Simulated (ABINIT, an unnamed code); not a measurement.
## How the form of the self-energy moves the gap of TaAlO4 (Cmmm)

How much does the gap of TaAlO4 (Cmmm) depend on the approximation to the self-energy?

Main program and level: ABINIT 10.8.3; LDA and many-body steps on it, plane waves.

## Step 1: Starting point

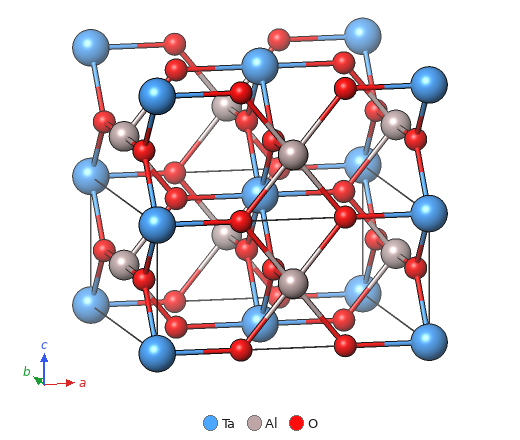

The cell as given, slightly off an axis (tantalum blue, aluminium light grey, oxygen red). 1×1×2 cells are drawn. This picture shows the conventional cell, with its axes. Some periodic images of atoms are drawn too.

The cell and positions are those that the Materials Project relaxed with its own functionals (PBE, PBE+U or r2SCAN), kept fixed. Spin-orbit coupling is left out unless a step names it.

## Step 2: Empty states on the mesh, 2×2×4 mesh, 131 bands

This step: ABINIT 10.8.3; DFT, LDA, plane waves, norm-conserving pseudopotentials.

The sums over transitions need many empty states on a uniform mesh; this step solves for them.

Contents of run.abi:

```
acell 3*1.0 Angstrom
rprim 
  3.224356000000 -3.279989000000 0.000000000000
  3.224356000000 3.279989000000 0.000000000000
  0.000000000000 0.000000000000 3.013948000000
ntypat 3
znucl 73 13 8
natom 6
typat 1 2 3 3 3 3
xred 
  0.000000000000 0.000000000000 0.000000000000
  0.500000000000 0.500000000000 0.500000000000
  0.691802000000 0.691802000000 0.000000000000
  0.798437000000 0.201563000000 0.500000000000
  0.201563000000 0.798437000000 0.500000000000
  0.308198000000 0.308198000000 0.000000000000
pp_dirpath "pseudos"
pseudos "Ta.upf, Al.upf, O.upf"
ecut 36
ngkpt 2 2 4
nshiftk 1
shiftk 0 0 0
kptopt 1
chksymbreak 0
irdden 1
istwfk *1
nband 131
prtvol 0
optdriver 6
gwr_task "HDIAGO"
paral_kgb 0
occopt 1
indata_prefix "in"
outdata_prefix "out"
tmpdata_prefix "tmp"
```

Command:

```sh
$ OMP_NUM_THREADS=1 mpirun -n 4 abinit run.abi > log
```

The log of the run:

```text
.Version 10.8.3 of ABINIT. v10.8.2 released Aug 2026.

 Symmetries : space group Cm m m (# 65); Bravais oC (1-face-center ortho.)
[... echo of the input left out ...]
== DATASET  1 ==================================================================
-   mpi_nproc: 4, omp_nthreads: 1 (-1 if OMP is not activated)

--- !DatasetInfo
iteration_state: {dtset: 1, }
dimensions: {natom: 6, nkpt: 9, mband: 131, nsppol: 1, nspinor: 1, nspden: 1, mpw: 4468, }
cutoff_energies: {ecut:  36.0, pawecutdg:  -1.0, }
[...]
Direct band gap semiconductor
 Fundamental gap:     1.715 (eV)
   VBM:     5.606 (eV) at k: [ 0.0000E+00,  0.0000E+00,  0.0000E+00]
   CBM:     7.321 (eV) at k: [ 0.0000E+00,  0.0000E+00,  0.0000E+00]
 Direct gap:         1.715 (eV) at k: [ 0.0000E+00,  0.0000E+00,  0.0000E+00]

== END DATASET(S) ==============================================================
================================================================================

 -outvars: echo values of variables after computation  --------
           etotal      0.0000000000E+00
            nband         131
             nkpt           9
          spgroup          65
 [... the other variables as echoed above ...]

 Calculation completed.
```

Run time: 2.2 min. Hardware: 4 MPI ranks of Intel Xeon Platinum 8488C (Sapphire Rapids), shared host; peak memory 4.5 GiB; 8.9 min of CPU time.

Numbers from this step:

```yaml
gap: 1.715 eV
k_of_the_valence_top: 0, 0, 0
k_of_the_conduction_bottom: 0, 0, 0
least_direct_gap: 1.715 eV
k_points_computed: 9
lowest_point_of_the_top_converged_band_above_the_valence_top: 69.2128 eV
```

On this mesh the gap is 1.715 eV.

The density comes from a self-consistent run that is not shown.

## Step 3: Screening, 2×2×4 mesh, 62 bands, screening to 114.3 eV

The RPA dielectric matrix is built and inverted for each q.

This step: RPA screening on LDA, plane waves, norm-conserving pseudopotentials.

Edit run.abi of step 2 so:

```diff
@@ -24,10 +24,11 @@
 chksymbreak 0
-irdden 1
 istwfk *1
-nband 131
-prtvol 0
-optdriver 6
-gwr_task "HDIAGO"
-paral_kgb 0
 occopt 1
+irdwfk 1
+optdriver 3
+nband 62
+ecuteps 4.2
+inclvkb 2
+awtr 1
+symchi 1
 indata_prefix "in"
```

The log of the run:

```text
.Version 10.8.3 of ABINIT. v10.8.2 released Aug 2026.

 Symmetries : space group Cm m m (# 65); Bravais oC (1-face-center ortho.)
[... echo of the input left out ...]
== DATASET  1 ==================================================================
-   mpi_nproc: 4, omp_nthreads: 1 (-1 if OMP is not activated)

--- !DatasetInfo
iteration_state: {dtset: 1, }
dimensions: {natom: 6, nkpt: 9, mband: 62, nsppol: 1, nspinor: 1, nspden: 1, mpw: 4468, }
cutoff_energies: {ecut:  36.0, pawecutdg:  -1.0, }
electrons: {nelect:   4.00000000E+01, charge:   0.00000000E+00, occopt:   1.00000000E+00, tsmear:   1.00000000E-02, }

 SCREENING: Calculation of the susceptibility and dielectric matrices

 Based on a program developped by R.W. Godby, V. Olevano, G. Onida, and L. Reining.
 Incorporated in ABINIT by V. Olevano, G.-M. Rignanese, and M. Torrent.
.Using double precision arithmetic ; gwpc =  8

[... cell and pseudopotentials left out ...]
--------------------------------------------------------------------------------

 ==== K-mesh for the wavefunctions ====
 Number of points in the irreducible wedge :     9
[... list of points left out ...]
 Together with  8 symmetry operations and time-reversal symmetry
 yields    16 points in the full Brillouin Zone.

 ==== Q-mesh for the screening function ====
 Number of points in the irreducible wedge :     9
[... list of points left out ...]
 Together with  8 symmetry operations and time-reversal symmetry
 yields    16 points in the full Brillouin Zone.

 setmesh: FFT mesh size selected  =    32x   32x   24
          total number of points  =        24576

 vcoul_init : cutoff-mode = AUXILIARY_FUNCTION
 q-points for optical limit:   1
     1)      0.000010    0.000020    0.000030

- screening: taking advantage of time-reversal symmetry
- Maximum band index for partially occupied states nbvw = 20
- Remaining bands to be divided among processors   nbcw = 42
- Number of bands treated by each node ~10

 Number of electrons calculated from density =   40.0000; Expected =   40.0000
 average of density, n =  0.092978
 r_s =    1.3693
 omega_plasma =   29.4135 [eV]

 calculating chi0 at frequencies [eV] :
  1    0.000000E+00    0.000000E+00
  2    0.000000E+00    2.941350E+01

--------------------------------------------------------------------------------
  q-point number  1        q = ( 0.000000, 0.000000, 0.000000) [r.l.u.]
--------------------------------------------------------------------------------
[... chi0 elements left out ...]
 For q-point:  0.000010 0.000020 0.000030
  dielectric constant =   5.4632
  dielectric constant without local fields =   5.8556

  Average fulfillment of the sum rule on Im[epsilon] for q-point    1 :     43.72  [%]
[... wings left out ...]
  q-point number  2        q = ( 0.500000, 0.000000, 0.000000) [r.l.u.]
--------------------------------------------------------------------------------
[... chi0 elements left out ...]
  Average fulfillment of the sum rule on Im[epsilon] for q-point    2 :     56.78  [%]

 [... 7 further q-points ...]
```

It took 23 s on 4 MPI ranks; peak memory 0.97 GiB; 92 s of CPU time.

This step gave:

- ε∞ with local fields, on this mesh, along the program's q direction: 5.463
- the same without local fields: 5.856
- plasma frequency: 29.41 eV
- plane waves in the screening matrix: 181

Local fields lower ε∞ by 7 %. On a Γ-centred mesh this coarse the value itself is usually too large, while a short band sum pulls it down.

## Step 4: G0W0, Godby-Needs plasmon pole

The self-energy is evaluated for the states that the input lists, and the levels follow from it, in one-shot runs by the linearised quasiparticle equation.

This step: G0W0 on LDA, plane waves, norm-conserving pseudopotentials.

Edit run.abi of step 3 so:

```diff
@@ -27,8 +27,15 @@
 irdwfk 1
-optdriver 3
+optdriver 4
 nband 62
+gwcalctyp 0
+ecutsigx 36
+symsigma 1
+nkptgw 1
+kptgw 
+  0.0000000000 0.0000000000 0.0000000000
+bdgw 
+  19 22
 ecuteps 4.2
-inclvkb 2
-awtr 1
-symchi 1
+irdscr 1
+ppmodel 1
 indata_prefix "in"
```

The log of the run:

```text
.Version 10.8.3 of ABINIT. v10.8.2 released Aug 2026.

 Symmetries : space group Cm m m (# 65); Bravais oC (1-face-center ortho.)
[... echo of the input left out ...]
== DATASET  1 ==================================================================
-   mpi_nproc: 4, omp_nthreads: 1 (-1 if OMP is not activated)

--- !DatasetInfo
iteration_state: {dtset: 1, }
dimensions: {natom: 6, nkpt: 9, mband: 62, nsppol: 1, nspinor: 1, nspden: 1, mpw: 4468, }
cutoff_energies: {ecut:  36.0, pawecutdg:  -1.0, }
electrons: {nelect:   4.00000000E+01, charge:   0.00000000E+00, occopt:   1.00000000E+00, tsmear:   1.00000000E-02, }

 SIGMA: Calculation of the GW corrections

 Based on a program developped by R.W. Godby, V. Olevano, G. Onida, and L. Reining.
 Incorporated in ABINIT by V. Olevano, G.-M. Rignanese, and M. Torrent.
.Using double precision arithmetic ; gwpc =  8

[... cell and pseudopotentials left out ...]
--------------------------------------------------------------------------------

 ==== K-mesh for the wavefunctions ====
 Number of points in the irreducible wedge :     9
[... list of points left out ...]
 Together with  8 symmetry operations and time-reversal symmetry
 yields    16 points in the full Brillouin Zone.

 ==== Q-mesh for screening function ====
 Number of points in the irreducible wedge :     9
[... list of points left out ...]
 Together with  8 symmetry operations and time-reversal symmetry
 yields    16 points in the full Brillouin Zone.

 vcoul_init : cutoff-mode = AUXILIARY_FUNCTION
 q-points for optical limit:   1
     1)      0.000010    0.000020    0.000030
 setmesh: FFT mesh size selected  =    48x   48x   32
          total number of points  =        73728

 Number of electrons calculated from density =   40.0000; Expected =   40.0000
 average of density, n =  0.092978
 r_s =    1.3693
 omega_plasma =   29.4135 [eV]

 === KS Band Gaps ===
  >>>> For spin  1
   Minimum direct gap =   1.7152 [eV], located at k-point      :   0.0000  0.0000  0.0000
   Fundamental gap    =   1.7152 [eV], Top of valence bands at :   0.0000  0.0000  0.0000
                                       Bottom of conduction at :   0.0000  0.0000  0.0000
 SIGMA fundamental parameters:
 PLASMON POLE MODEL  1
 number of plane-waves for SigmaX                 4431
 number of plane-waves for SigmaC and W            181
 number of plane-waves for wavefunctions          4431
 number of bands                                    62
 number of independent spin polarizations            1
 number of spinorial components                      1
 number of k-points in IBZ                           9
 number of q-points in IBZ                           9
 number of symmetry operations                       8
 number of k-points in BZ                           16
 number of q-points in BZ                           16
 number of frequencies for dSigma/dE                 9
 frequency step for dSigma/dE [eV]                0.25
 number of omega for Sigma on real axis              0
 max omega for Sigma on real axis  [eV]           0.00
 zcut for avoiding poles [eV]                     0.10

 EPSILON^-1 parameters (SCR file):
 dimension of the eps^-1 matrix on file            181
 dimension of the eps^-1 matrix used               181
 number of plane-waves for wavefunctions          4431
 number of bands                                    62
 number of q-points in IBZ                           9
 number of frequencies                               2
 number of real frequencies                          1
 number of imag frequencies                          1

 matrix elements of self-energy operator (all in [eV])

 Perturbative Calculation

--- !SelfEnergy_ee
iteration_state: {dtset: 1, }
kpoint     : [   0.000,    0.000,    0.000, ]
spin       : 1
KS_gap     :    1.715
QP_gap     :    3.635
Delta_QP_KS:    1.920
data: !SigmaeeData |
     Band     E0 <VxcDFT>   SigX SigC(E0)      Z dSigC/dE  Sig(E)    E-E0       E
       19   5.090 -20.555 -25.782   5.113   0.792  -0.263 -20.645  -0.090   4.999
       20   5.606 -20.128 -25.365   5.259   0.783  -0.277 -20.111   0.017   5.623
       21   7.321 -15.462  -9.539  -3.584   0.828  -0.208 -13.525   1.937   9.258
       22   9.624 -17.052 -10.495  -3.846   0.819  -0.221 -14.832   2.219  11.843

== END DATASET(S) ==============================================================
================================================================================

 -outvars: echo values of variables after computation  --------
           etotal      0.0000000000E+00
            nband          62
             nkpt           9
          spgroup          65
 [... the other variables as echoed above ...]

 Calculation completed.
```

Wall time 3.9 s (4 MPI ranks); peak memory 0.66 GiB.

Numbers from this step:

```
G0W0 gap on the points computed              : 3.635 eV
starting gap on the mesh                     : 1.715 eV
k of the valence top                         : 0, 0, 0
k of the conduction bottom                   : 0, 0, 0
Z at the valence top                         : 0.783
Z at the conduction bottom                   : 0.828
least direct G0W0 gap on the computed points : 3.635 eV
```

The gap on the mesh goes from 1.72 eV to 3.63 eV, a correction of +1.92 eV.

## Step 5: G0W0, von der Linden-Horsch plasmon pole

Edit run.abi of step 4 so:

```diff
@@ -39,3 +39,3 @@
 irdscr 1
-ppmodel 1
+ppmodel 3
 indata_prefix "in"
```

The log of the run:

```text
.Version 10.8.3 of ABINIT. v10.8.2 released Aug 2026.

 Symmetries : space group Cm m m (# 65); Bravais oC (1-face-center ortho.)
[... echo of the input left out ...]
== DATASET  1 ==================================================================
-   mpi_nproc: 4, omp_nthreads: 1 (-1 if OMP is not activated)

--- !DatasetInfo
iteration_state: {dtset: 1, }
dimensions: {natom: 6, nkpt: 9, mband: 62, nsppol: 1, nspinor: 1, nspden: 1, mpw: 4468, }
cutoff_energies: {ecut:  36.0, pawecutdg:  -1.0, }
electrons: {nelect:   4.00000000E+01, charge:   0.00000000E+00, occopt:   1.00000000E+00, tsmear:   1.00000000E-02, }

 SIGMA: Calculation of the GW corrections

 Based on a program developped by R.W. Godby, V. Olevano, G. Onida, and L. Reining.
 Incorporated in ABINIT by V. Olevano, G.-M. Rignanese, and M. Torrent.
.Using double precision arithmetic ; gwpc =  8

[... cell and pseudopotentials left out ...]
--------------------------------------------------------------------------------

 ==== K-mesh for the wavefunctions ====
 Number of points in the irreducible wedge :     9
[... list of points left out ...]
 Together with  8 symmetry operations and time-reversal symmetry
 yields    16 points in the full Brillouin Zone.

 ==== Q-mesh for screening function ====
 Number of points in the irreducible wedge :     9
[... list of points left out ...]
 Together with  8 symmetry operations and time-reversal symmetry
 yields    16 points in the full Brillouin Zone.

 vcoul_init : cutoff-mode = AUXILIARY_FUNCTION
 q-points for optical limit:   1
     1)      0.000010    0.000020    0.000030
 setmesh: FFT mesh size selected  =    48x   48x   32
          total number of points  =        73728

 Number of electrons calculated from density =   40.0000; Expected =   40.0000
[...]
number of k-points in IBZ                           9
 number of q-points in IBZ                           9
 number of symmetry operations                       8
 number of k-points in BZ                           16
 number of q-points in BZ                           16
 number of frequencies for dSigma/dE                 9
 frequency step for dSigma/dE [eV]                0.25
 number of omega for Sigma on real axis              0
 max omega for Sigma on real axis  [eV]           0.00
 zcut for avoiding poles [eV]                     0.10

 EPSILON^-1 parameters (SCR file):
 dimension of the eps^-1 matrix on file            181
 dimension of the eps^-1 matrix used               181
 number of plane-waves for wavefunctions          4431
 number of bands                                    62
 number of q-points in IBZ                           9
 number of frequencies                               2
 number of real frequencies                          1
 number of imag frequencies                          1

 matrix elements of self-energy operator (all in [eV])

 Perturbative Calculation

--- !SelfEnergy_ee
iteration_state: {dtset: 1, }
kpoint     : [   0.000,    0.000,    0.000, ]
spin       : 1
KS_gap     :    1.715
QP_gap     :    3.654
Delta_QP_KS:    1.939
data: !SigmaeeData |
     Band     E0 <VxcDFT>   SigX SigC(E0)      Z dSigC/dE  Sig(E)    E-E0       E
       19   5.090 -20.555 -25.782   5.114   0.849  -0.178 -20.650  -0.095   4.994
       20   5.606 -20.128 -25.365   5.255   0.844  -0.184 -20.113   0.015   5.621
       21   7.321 -15.462  -9.539  -3.700   0.879  -0.138 -13.508   1.954   9.275
       22   9.624 -17.052 -10.495  -3.832   0.875  -0.143 -14.667   2.385  12.008

== END DATASET(S) ==============================================================
================================================================================

 -outvars: echo values of variables after computation  --------
           etotal      0.0000000000E+00
            nband          62
             nkpt           9
          spgroup          65
 [... the other variables as echoed above ...]

 Calculation completed.
```

It took 3.7 s on 4 MPI ranks; peak memory 0.67 GiB; 14 s of CPU time.

Numbers from this step:

```yaml
g0w0_gap_on_the_points_computed: 3.654 eV
starting_gap_on_the_mesh: 1.715 eV
k_of_the_valence_top: 0, 0, 0
k_of_the_conduction_bottom: 0, 0, 0
z_at_the_valence_top: 0.844
z_at_the_conduction_bottom: 0.879
least_direct_g0w0_gap_on_the_computed_points: 3.654 eV
```

Against G0W0 in ABINIT (2×2×4 mesh, 62 bands, screening to 114.3 eV, Godby-Needs plasmon pole), the gap moves by +0.019 eV.

## Step 6: G0W0, Engel-Farid plasmon pole

Edit run.abi of step 5 so:

```diff
@@ -39,3 +39,3 @@
 irdscr 1
-ppmodel 3
+ppmodel 4
 indata_prefix "in"
```

The log of the run:

```text
.Version 10.8.3 of ABINIT. v10.8.2 released Aug 2026.

 Symmetries : space group Cm m m (# 65); Bravais oC (1-face-center ortho.)
[... echo of the input left out ...]
== DATASET  1 ==================================================================
-   mpi_nproc: 4, omp_nthreads: 1 (-1 if OMP is not activated)

--- !DatasetInfo
iteration_state: {dtset: 1, }
dimensions: {natom: 6, nkpt: 9, mband: 62, nsppol: 1, nspinor: 1, nspden: 1, mpw: 4468, }
cutoff_energies: {ecut:  36.0, pawecutdg:  -1.0, }
[...]
20   5.606 -20.128 -25.365   5.281   0.801  -0.248 -20.093   0.035   5.641
       21   7.321 -15.462  -9.539  -3.612   0.846  -0.183 -13.507   1.955   9.276
       22   9.624 -17.052 -10.495  -3.798   0.840  -0.191 -14.735   2.317  11.941

== END DATASET(S) ==============================================================
================================================================================

 -outvars: echo values of variables after computation  --------
           etotal      0.0000000000E+00
            nband          62
             nkpt           9
          spgroup          65
 [... the other variables as echoed above ...]

 Calculation completed.
```

Run time: 3.8 s. Hardware: 4 MPI ranks; peak memory 0.68 GiB.

Numbers from this step:

```yaml
g0w0_gap_on_the_points_computed: 3.635 eV
starting_gap_on_the_mesh: 1.715 eV
k_of_the_valence_top: 0, 0, 0
k_of_the_conduction_bottom: 0, 0, 0
least_direct_g0w0_gap_on_the_computed_points: 3.635 eV
```

Against G0W0 in ABINIT (2×2×4 mesh, 62 bands, screening to 114.3 eV, Godby-Needs plasmon pole), the gap moves by +0.000 eV.

[end of part 1 of 2]

[Paths, hosts, dates, memory and timing lines, banners, echoed tables and standing remarks are left out of the program output.]

[Logs are printed without paths, hosts, clocks, repeated set-up lines and the standing remarks that a program may print on its own settings, such as how far it seeks lower states.]

[Runs of the session that timed out or met a known fault of the program may be left out.]

[Hosts, paths, dates, database ids (printed as entryN), source tags and the programs' standing remarks are cut or masked in the printed files.]

[G0W0 gaps are taken among the corrected bands and points alone; a level outside them can change the order at an edge.]

[Where the unnamed code stands beside ABINIT at settings called matched, ABINIT's density can come from a denser mesh and the files from another edition; pairs whose starting gaps differed by over 0.03 eV were left out, so agreement reads better than it is.]
